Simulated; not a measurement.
# C₆H₁₆Sn₂ (charge +1): single-point calculation

C₆H₁₆Sn₂ (cyclo-(Me2SnCH2)2), charge +1, multiplicity 2, computed with UKS PBE0-D4/def2-TZVP.

The geometry comes from this level: PBE-D4/def2-SVP.

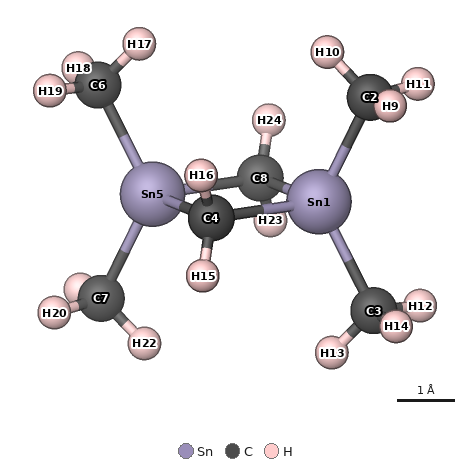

The input geometry (ball-and-stick view, seen at a tilt; atoms are numbered from 1 in the order of the input). Sticks mark near contacts. Bond lengths as drawn: C–H 1.11 Å and C–Sn 2.17 to 2.24 Å.

### Input
```yaml
crystal:
  periodic: [false, false, false]
  atoms:
    - {symbol: Sn, position_ang: [1.232080, 0.352072, -0.834523]}
    - {symbol: C, position_ang: [1.456560, 2.430865, -1.407898]}
    - {symbol: C, position_ang: [2.571103, -1.278547, -1.333301]}
    - {symbol: C, position_ang: [0.848607, 0.281664, 1.365758]}
    - {symbol: Sn, position_ang: [-1.228798, -0.351520, 0.839661]}
    - {symbol: C, position_ang: [-2.570429, 1.279472, 1.329966]}
    - {symbol: C, position_ang: [-1.459408, -2.430949, 1.408390]}
    - {symbol: C, position_ang: [-0.846092, -0.282902, -1.362496]}
    - {symbol: H, position_ang: [2.406740, 2.805926, -0.983835]}
    - {symbol: H, position_ang: [0.602285, 3.004573, -1.003706]}
    - {symbol: H, position_ang: [1.468697, 2.486280, -2.512489]}
    - {symbol: H, position_ang: [2.590654, -1.387462, -2.433728]}
    - {symbol: H, position_ang: [2.193984, -2.204412, -0.861249]}
    - {symbol: H, position_ang: [3.576304, -1.031036, -0.943645]}
    - {symbol: H, position_ang: [1.436764, -0.481776, 1.909966]}
    - {symbol: H, position_ang: [0.914237, 1.262296, 1.874652]}
    - {symbol: H, position_ang: [-2.165368, 2.213692, 0.899320]}
    - {symbol: H, position_ang: [-3.562685, 1.054433, 0.896313]}
    - {symbol: H, position_ang: [-2.630324, 1.358579, 2.431590]}
    - {symbol: H, position_ang: [-1.451534, -2.490543, 2.512790]}
    - {symbol: H, position_ang: [-2.420250, -2.796825, 1.000599]}
    - {symbol: H, position_ang: [-0.617504, -3.009792, 0.985990]}
    - {symbol: H, position_ang: [-0.910999, -1.263921, -1.870802]}
    - {symbol: H, position_ang: [-1.434614, 0.479833, -1.907333]}
basis:
  gaussian: {orbitals: def2-TZVP, initial_orbitals: start.molden}
total_charge: 1
magnetization: {spin_polarized: true, initial_magnetization: 1}
hamiltonian: {xc: pbe0, dispersion: d4}
scf: {omitted_lower_state_checks: [starts]}
output: {orbitals: {seedname: orbitals}}
```

Run on 2 CPU threads and a GPU, shared host.

Command:
```bash
dft run in.yaml --threads 2 --pin off --events-out ev --progress --plain --max-ram 32768MiB --backend cuda --devices 0, --max-vram 18GiB
```

### The program's output
```
Functional definition: PBE0
  name "PBE0"
  cite "Adamo & Barone, J. Chem. Phys. 110, 6158 (1999) doi:10.1063/1.478522"
  cite "Perdew, Burke & Ernzerhof, Phys. Rev. Lett. 77, 3865 (1996) doi:10.1103/PhysRevLett.77.3865"
  parent pbe
  parameter a = 0.25
  parameter kappa = 0.804
  parameter beta = 0.06672455060314922
  exchange = (1 - a)*pbe_x(kappa = kappa, mu = beta*pi^2/3) + a*exact_x
  correlation = pbe_c(beta = beta)
these checks for a lower state are left out or cut short: starts
2706 factors; their error is unknown
mean field evaluation 1: about -18129.0043 eV, gradient 7.9e1 eV
mean field evaluation 2: about -18132.6476 eV, gradient 3.9e0 eV
mean field evaluation 4: about -18132.8431 eV, gradient 4.1e-1 eV
mean field evaluation 8: about -18132.8436 eV, gradient 5.1e-5 eV
mean field -18132.84363963 eV, -666.3697128735 hartree, gradient 8.4e-6 eV, S^2 0.761599; 0 other end points of the search recorded, 0 dependent functions left out
reference -18132.84368529 eV, -666.3697145516 hartree; 48, 47 occupied and 334, 335 virtual orbitals, 2706 factors
Total energy: -18133.37606385 eV, -666.3892791029 hartree
Checks for a lower state left out: starts
```

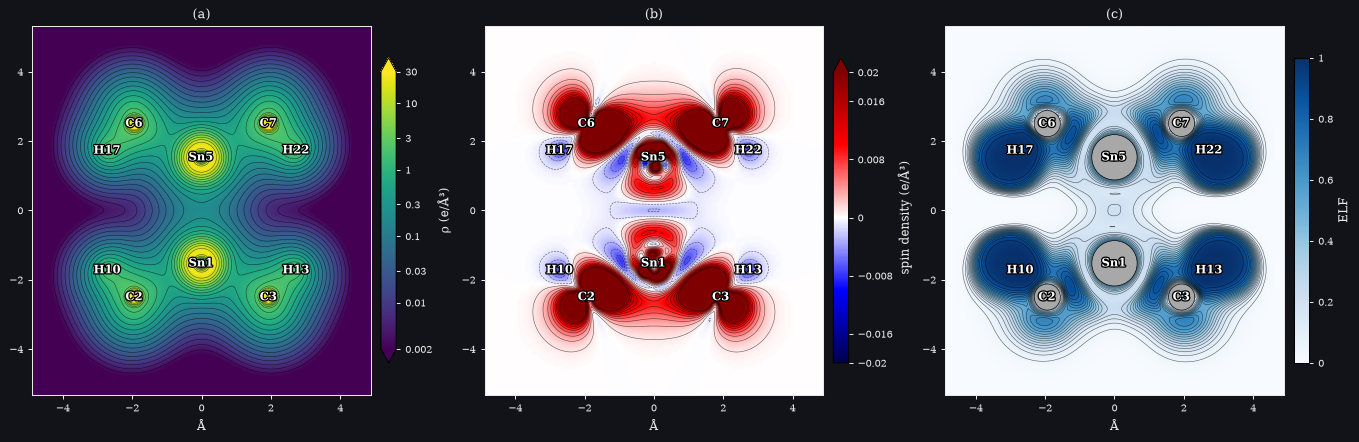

(a) electron density; (b) spin density (α minus β); (c) ELF on the plane of atoms Sn1, C2 and H10. Grey discs, where drawn, cover atomic cores. C–Sn (2.17 Å): ρ at the midpoint is about 0.69 e/Å³; the ELF peaks at about 0.90 in the valence shell of C, 0.8 Å from its nucleus, and drops to about 0.20 between the two atoms. The unpaired spin (1 electron) lies mostly on C4 (about 0.2) and C8 (about 0.2), in electrons by Hirshfeld's partition.

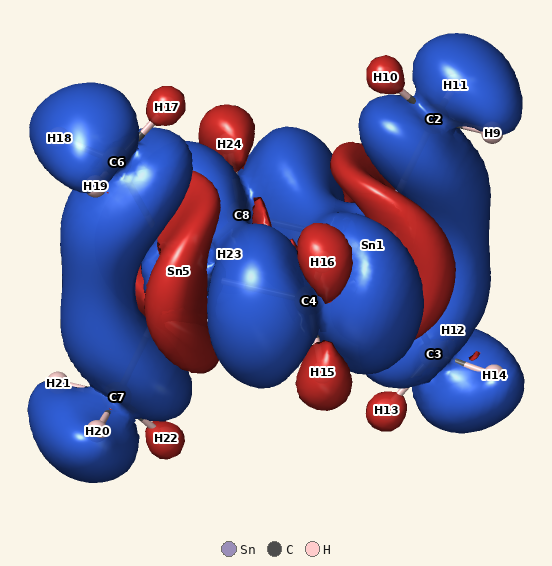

Isosurfaces of the spin density at +0.003 (blue) and −0.003 e/Å³ (red), seen at a tilt. The unpaired spin (1 electron) lies mostly on C4 (about 0.2) and C8 (about 0.2), in electrons by Hirshfeld's partition.

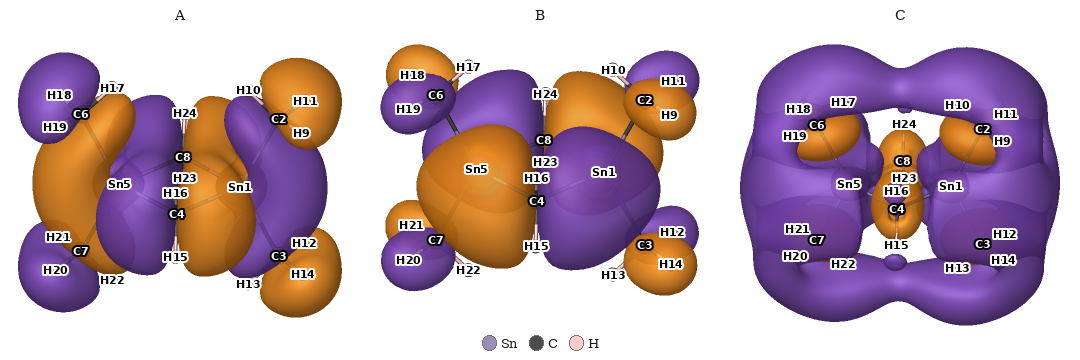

Three frontier orbitals at ±0.03 Å⁻³ᐟ² (orange and purple are the two phases). B is the HOMO−1 (α) (−11.94 eV). It lies mainly on C4 (25 %), C8 (25 %), Sn1 (15 %) and Sn5 (15 %). A is the HOMO (α) (−10.94 eV). Its weight (Hirshfeld) is mainly on C4 (20 %), C8 (20 %), Sn1 (10 %) and Sn5 (10 %). C is the LUMO (α) (−4.00 eV). It lies mainly on Sn1 (15 %), Sn5 (15 %), C2 (10 %), C3 (10 %) and C6 (10 %). The HOMO–LUMO gap is 6.94 eV between the orbital energies.

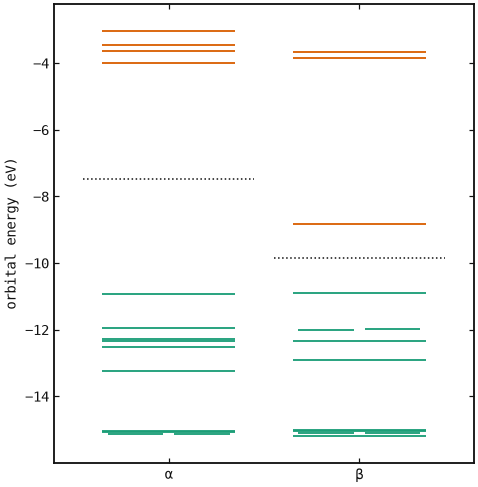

Orbital energies near the frontier for α and β spins; the dotted line parts filled from empty levels, and levels within 0.02 eV of each other stand side by side. α: highest filled −10.94 eV, lowest empty −4.00 eV, 6.94 eV apart; β: highest filled −10.89 eV, lowest empty −8.82 eV, 2.07 eV apart.

### Summary

| quantity | value |
| --- | --- |
| outcome | converged |
| total energy | −18133.3761 eV |
| mean-field energy | −18132.8437 eV |
| dispersion energy | −0.5324 eV |
| ⟨S²⟩ | 0.762 |
| SCF solution under orbital rotations | stable |
| HOMO (either spin) | −10.89 eV |
| LUMO (either spin) | −8.82 eV |
| wall time | 5.5 s (CPU time 5.3 s) |
| peak memory | 1 GiB |

Hardware: one NVIDIA H100 GPU, with 2 threads of AMD EPYC 7R13. The machine and GPU were shared, and the program was a development build.
